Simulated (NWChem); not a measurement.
# C2H2F2 (vinylidene fluoride) at PBE/def2-SVP

Wanted: the energy of C2H2F2 (vinylidene fluoride). 

The calculation is run with NWChem 7.3.0.

21 further runs of the same task are left out: 21 set aside as unsound or not needed.

**Experimental background.**

NIST CCCBDB quotes, for the gas: dipole moment 1.38 D.

The runs below are set against these values where they give the same quantity.

### Step 1. Starting point

C2H2F2 has 6 atoms, charge 0, and is taken as a singlet. SMILES: `C=C(F)F`. The coordinates come from a PBE0-D4/def2-TZVP relaxation.

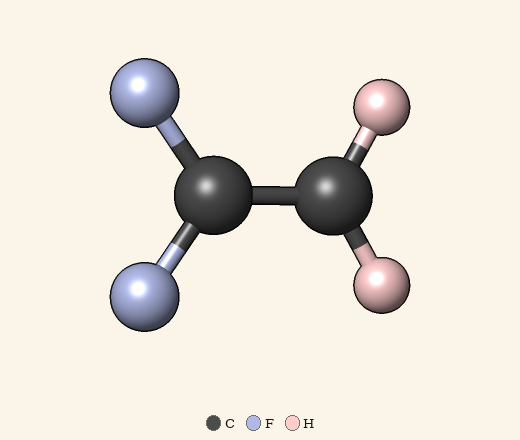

Viewed from a chosen angle; carbon dark grey, fluorine light blue, hydrogen pink.

### Step 2. A single-point energy at PBE/def2-SVP

The input, c2h2f2.nw:

```
START c2h2f2
TITLE "C2H2F2 energy"
memory 2200 mb
GEOMETRY units angstrom noautosym nocenter noautoz
 C     -0.115900     0.471000    -0.544400
 C      0.105000    -0.394600     0.420100
 F     -0.454900    -0.363600     1.607600
 F      0.919200    -1.422100     0.343000
 H      0.394200     0.360600    -1.488400
 H     -0.805600     1.284800    -0.384200
END
BASIS spherical bse
 * library def2-SVP
END
DFT
 xc xpbe96 cpbe96
 grid fine
 convergence energy 1e-08
 maxiter 100
 mulliken
 noprint "final vectors analysis"
END
TASK dft energy
```

On the command line:

```console
$ nwchem c2h2f2.nw > c2h2f2.out
```

The program printed:

```text
[...]
          Wavefunction type:  closed shell.
          No. of atoms     :     6
          No. of electrons :    32
[...]
          Charge           :     0
          Spin multiplicity:     1
[...]
          AO basis - number of functions:    66
[...]
              XC Information
              --------------
          PerdewBurkeErnzerhof Exchange Functional  1.000
            Perdew 1991 LDA Correlation Functional  1.000 local
           PerdewBurkeErnz. Correlation Functional  1.000 non-local
[...]
 d= 0,ls=0.0,diis     1   -276.4528674939 -3.95D+02  2.51D-02  1.05D+00     0.4
[...]
 d= 0,ls=0.0,diis    11   -276.5703952746 -5.09D-10  1.00D-07  7.95D-11     3.8
         Total DFT energy =     -276.570395274577
      One electron energy =     -616.077215483110
           Coulomb energy =      253.442668621698
    Exchange-Corr. energy =      -32.189048605688
 Nuclear repulsion energy =      118.253200192523
[...]
      Total Density - Mulliken Population Analysis
     ---------------------------------------------
    Atom       Charge   Shell Charges
 -----------   ------   -------------------------------------------------------
    1 C    6     6.15   1.98  0.88  0.24  2.15  0.88  0.02
    2 C    6     5.72   1.98  0.92  0.07  1.99  0.62  0.13
    3 F    9     9.12   1.99  1.14  0.75  3.35  1.87  0.01
    4 F    9     9.12   1.99  1.14  0.75  3.35  1.87  0.01
    5 H    1     0.95   0.73  0.19  0.03
    6 H    1     0.95   0.73  0.19  0.03
[...]
```

Wall time 4.5 s (1 thread of AMD EPYC 9R45 (Zen 5), shared host); peak memory 0.11 GiB.

### Step 3. What came out

At PBE/def2-SVP:

| quantity | value |
| --- | --- |
| total energy | -276.57040 Eh |
| dipole moment | 0.84 D |

**Reading.** Mulliken charges run from -0.15 on C1 to +0.28 on C2; they depend strongly on the basis. The measured dipole moment is 1.38 D (NIST CCCBDB); the computed value is 0.54 D (39 %) too low.
